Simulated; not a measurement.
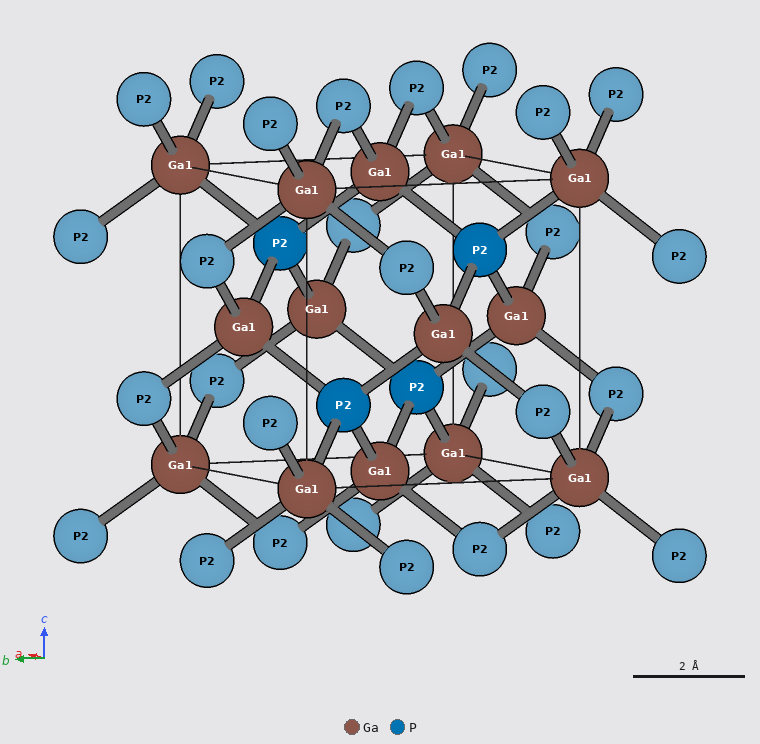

Figure 1. The structure (ball-and-stick view of the cell 4 times as large as that of the calculation, set on its symmetry axes, seen at an oblique angle; neighbours outside the cell are drawn fainter; atoms are numbered from 1 in the order of the input). An atom can appear more than once, as a periodic image. Near neighbours in the periodic cell (some may lie outside the picture): Ga has 4 P at 2.36 Å; P has 4 Ga at 2.36 Å.

## Single-point calculation of GaP

The run: single-point calculation of GaP (2 atoms in the cell). Method and program: DFT PBEsol, scalar-relativistic, plane waves, PAW, no spin polarisation.

The structure derives from a Materials Project entry. Figures and captions count atoms from 1; the log counts them from 0 in places.

### Input
```yaml
crystal:
  lattice:
    - [0.0, 2.7258124945, 2.7258124945]
    - [2.7258124945, 0.0, 2.7258124945]
    - [2.7258124945, 2.7258124945, 0.0]
  atoms:
    - { symbol: Ga, position: [0.0, 0.0, 0.0] }
    - { symbol: P, position: [0.25, 0.25, 0.25] }
basis:
  ecutwfc: 420
kpoints:
  mp_grid: { grid: [6, 6, 6] }
hamiltonian:
  xc: pbesol
scf:
  occupations: { method: gaussian, width: 0.1 }
output:
  forces: true
  stress: true
  eigenvalues: true
```

Machine: 8 threads of Arm Neoverse V2, 24 GiB of memory available, shared host.

Launched with:
```bash
dft run input.yaml --threads 8 --pin off --max-ram 16384MiB --backend cpu --events-out ev --progress --plain --runs-dir out
```

### Log
```
Engine: dft, aarch64-unknown-linux-gnu
Pseudopotentials: kind: paw
Pseudopotential: Ga, paw, valence charge 13, recommended cutoff 420 eV (normal), Ga.paw
Pseudopotential: P, paw, valence charge 5, recommended cutoff 420 eV (normal), P.paw
Functional definition: PBEsol
  exchange = pbesol_x
  correlation = pbesol_c
Crystal: 2 atoms, lattice volume = 40.506 Å³
Basis set: ecut = 420 eV, 749 PW (Γ), exchange–correlation on 54×54×54 points (8 copies of the dense FFT grid, shifted against one another)
Bands: 13, of which v1, the nominal top of the filled ones, is band 9 counted from 1 (8 counted from 0)
Symmetry: 24 space group operations
Space group: F-43m (ITA 216), of the structure as read, at distance tolerance 3.4e-5 Å
k-points: 16 of 216 (time reversal used)
Non-local potential: Ga, projectors of the file, l = 0: 2, l = 1: 2, l = 2: 3, l = 3: 1
Non-local potential: P, projectors of the file, l = 0: 2, l = 1: 2, l = 2: 2
PAW form: soft (Blöchl's): semilocal exchange-correlation on the pseudo side does not see the compensation charge
PAW frozen core: Ga, regenerated for the run's functional, and the local potential with it (the file was generated under x = pbe(κ = 0.804, μ = 0.2195149727645171), c = pbe(β = 0.06672455060314922))
PAW frozen core: P, regenerated for the run's functional, and the local potential with it (the file was generated under x = pbe(κ = 0.804, μ = 0.2195149727645171), c = pbe(β = 0.06672455060314922))
PAW one-centre angular grid: Ga, 590 points (default); XC on 64 Gauss nodes
PAW one-centre angular grid: P, 110 points (default); XC on 64 Gauss nodes
Initial density: superposition of atomic densities (neutral atoms: chi_scale 0, normalization atom), corrected by the library's trained network
Initial wavefunctions: pseudopotential atomic-orbital guess
Functional: x = pbesol(κ = 0.804, μ = 0.12345679012345678), c = pbesol(β = 0.046)
SCF iter   1: F=—  HF=-4484.043860 eV  |F-HF|=—  |Δ(HF+E_count)|=         —  Δρ=4.08e-3  dr2=1.11e-2  ethr=1.77e-3  ⟨swp⟩=6.1  Hψ=1345  notcnv=0
preconditioner: auto → none  [insulator: Δε(μ)=1.453 eV  Ē_g=15.430 eV  σ=0.100 eV  W_gap=1.00  n_scr=14 (ndim 8)  ℏωp=24.8 eV  f_vac=0.013  D(μ)=0.00/eV (n_scr^D=0)  ε∞_Penn≈3.6]
SCF iter   2: F=—  HF=-4484.039568 eV  |F-HF|=—  |Δ(HF+E_count)|=   4.29e-3  Δρ=1.61e-3  dr2=8.41e-4  ethr=6.18e-5  ⟨swp⟩=2.3  Hψ=420  notcnv=0
SCF iter   3: F=—  HF=-4484.039418 eV  |F-HF|=—  |Δ(HF+E_count)|=   1.50e-4  Δρ=4.72e-4  dr2=1.02e-4  ethr=4.67e-6  ⟨swp⟩=2.0  Hψ=350  notcnv=0
SCF iter   4: F=—  HF=-4484.039393 eV  |F-HF|=—  |Δ(HF+E_count)|=   2.56e-5  Δρ=2.32e-4  dr2=1.54e-5  ethr=5.67e-7  ⟨swp⟩=2.0  Hψ=352  notcnv=0
SCF iter   5: F=—  HF=-4484.039402 eV  |F-HF|=—  |Δ(HF+E_count)|=   8.92e-6  Δρ=3.55e-5  dr2=2.71e-7  ethr=8.54e-8  ⟨swp⟩=2.0  Hψ=265  notcnv=0
SCF iter   6: F=-4484.039402 eV  HF=-4484.039402 eV  |F-HF|=1.74e-8  |Δ(HF+E_count)|=   3.02e-7  Δρ=8.69e-6  dr2=1.58e-8  ethr=5.56e-10  ⟨swp⟩=7.1  Hψ=1093  notcnv=0
SCF 1 converged in 6 iterations: F = -4484.039402 eV  dr2 = 1.58e-8
  greatest PAW one-centre occupation: 0.994 electrons in one spin orbital (limit 2), on the Ga atom at site 0 (counted from 0), in its partial waves of l = 2
```

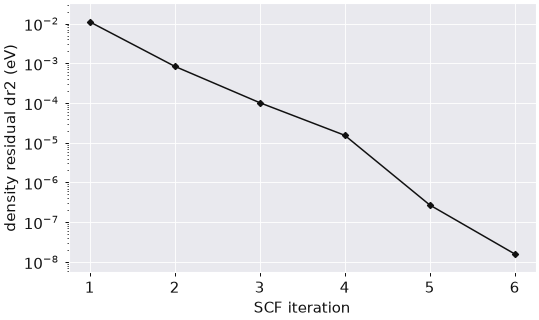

Figure 2. Convergence of the self-consistent field: density residual dr2 against the SCF iteration. The residual falls at every step.

```
SCF converged after 6 iterations
Free energy (F): -4484.039402 eV
Harris-Foulkes:  -4484.039402 eV  (|F-HF|=1.74e-8)
Internal energy: -4484.039402 eV  (E = F + TS)
E sigma→0 (E₀):  -4484.039402 eV
Fermi energy:    7.749397 eV
--- Per-component energies (eV) ---
  E_band       = -60.383753
  E_kinetic    = 186.126278
  E_local      = -2202.283663  (includes V_loc(G=0)·N_el)
  E_nonlocal   = 460.135324
  E_hartree    = 1016.833994
  E_xc         = -129.637425
  E_vxc        = -118.970307  (∫ρ·V_xc dr)
  E_paw        = -2503.748810  (= ΣΔE_a)
  E_vpaw       = -419.054498  (= ΣTr[D̂ρ^β])
  E_aug_tail   = -0.000106  (compensation charges beyond the density's cutoff)
  E_ewald      = -1312.374068
  E_core_change = 0.909074  (= ΣΔE_core)
  E_smearing   = -0.000000  (= −TS)
  E_closure    = -0.000000  (closes the sum)
  Σ components = -4484.039402   (vs F -4484.039402, Δ=0.00e0)
--- Forces (eV/Å), atoms counted from 1 ---
  atom   1  Ga     0.00000000     0.00000000    -0.00000000
  atom   2  P     -0.00000000    -0.00000000     0.00000000
  max |Σ_I F_I| component: 1.30e-16 eV/Å
--- Stress (GPa, compression-positive) ---
       -0.581464       0.000000       0.000000
        0.000000      -0.581464       0.000000
        0.000000       0.000000      -0.581464
  P = ⅓ Tr σ = -0.5815 GPa (-5.815 kbar)
--- Band table (eV; the first three rows and the last of 16) ---
  k-point 0: bands = ["-7.5671", "-7.5671", "-7.5671", "-7.4675", "-7.4675", "-5.5229", "6.9940", "6.9940", "6.9940", "8.7308", "10.8073", "10.8073", "10.8073"]
  k-point 1: bands = ["-7.5900", "-7.5593", "-7.5593", "-7.4674", "-7.4674", "-5.1653", "4.5766", "6.6175", "6.6175", "9.3252", "11.3598", "11.3598", "11.9312"]
  k-point 2: bands = ["-7.6302", "-7.5467", "-7.5467", "-7.4639", "-7.4639", "-4.2115", "1.7408", "6.0776", "6.0776", "8.7993", "11.7291", "11.7291", "14.4630"]
  k-point 15: bands = ["-7.6703", "-7.5213", "-7.5069", "-7.4883", "-7.4544", "-2.4568", "0.3407", "3.5718", "3.6810", "10.3547", "10.5590", "14.4507", "14.4741"]
```

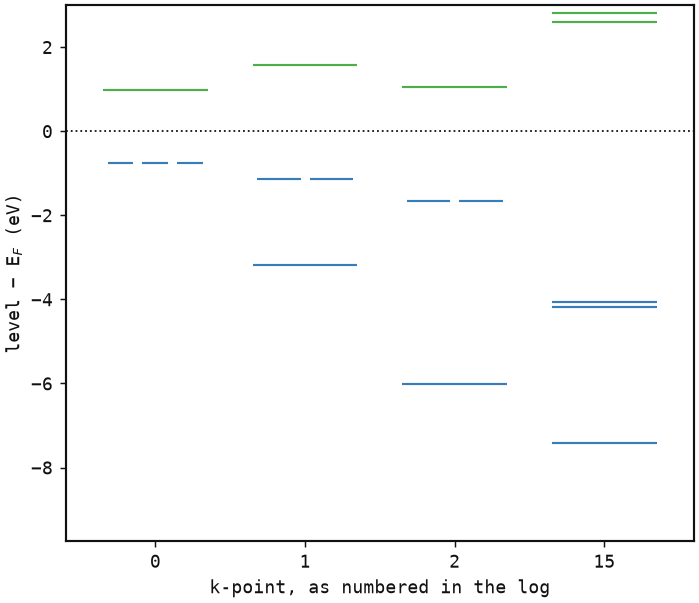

Figure 3. Kohn–Sham levels near the Fermi level (dotted) at the few k-points that the log prints; levels within 0.02 eV of each other stand side by side. Among these points the highest filled and lowest empty levels are 1.74 eV apart; the gap on the full mesh, 1.51 eV, has an edge at a point that isn't printed.

### Summary

| quantity | value |
| --- | --- |
| outcome | converged |
| space group (tolerance 0.01 Å) | F-43m (216) |
| electrons treated | 18 |
| free energy | −4484.0394 eV |
| Fermi energy | 7.749 eV |
| gap on the k-point mesh | 1.51 eV |
| pressure | −0.58 GPa |
| largest force (length of the vector) | under 0.001 eV/Å |
| peak memory | 0.31 GiB |

Cost: the PBEsol single point behind this (2 atoms in its input) needed 0.35 s on 8 threads of Arm Neoverse V2. The machine was shared, so the time is rough. The program was a development build.
